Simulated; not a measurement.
# Lattice vibrations of Rb₂Te along high-symmetry lines

Rb₂Te (space group Fm3̄m, No. 225), with a = 8.264 Å. The phonons were computed with LDA by linear response on a 2 × 2 × 2 mesh of wavevectors (a plane-wave cutoff of 420 eV and 6 × 6 × 6 k-points), at the computed lattice constants. The density of states is smoothed a little.

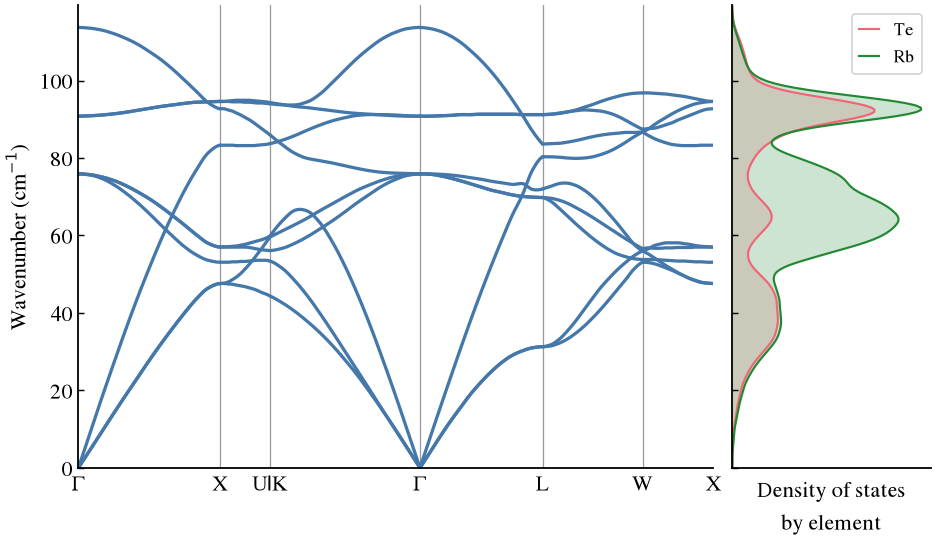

Half of the modes lie below 69.0 cm⁻¹, and the density of states is highest near 92.0 cm⁻¹. At 300 K the thermal energy kT corresponds to 209 cm⁻¹; the harmonic heat capacity then reaches 99 % of the classical 3R per mole of atoms. The zero-point energy comes to 12.8 meV per atom. The LO–TO splitting is included. It puts the highest mode at Γ, approached from X, at 114 cm⁻¹; without it all modes there would lie at 90.8 cm⁻¹ or below.

| point | frequencies (cm⁻¹) |
| --- | --- |
| Γ | 0.0 (3×), 75.9 (3×), 90.8 (2×), 114 |
| X | 47.6 (2×), 53.1, 57.0 (2×), 83.3, 92.7, 94.6 (2×) |
| U, K | 44.4, 53.4, 56.1, 59.6 (2×), 83.7, 86.0, 94.0, 94.3 |
| L | 31.3 (2×), 69.8 (2×), 72.0, 80.3, 83.6, 91.2 (2×) |
| W | 53.1, 53.8, 56.0 (2×), 56.6, 86.7 (2×), 87.4, 96.8 |

The structure is taken as given: this run doesn't tell whether it is the form that the compound takes at room conditions.

Measured cost: 73 s on 2 threads of Intel Xeon 6975P-C (Granite Rapids), shared host (DFPT phonons, LDA, Rb2Te, 3 atoms, k-mesh 6×6×6, cutoff 420 eV, q-mesh 2×2×2).
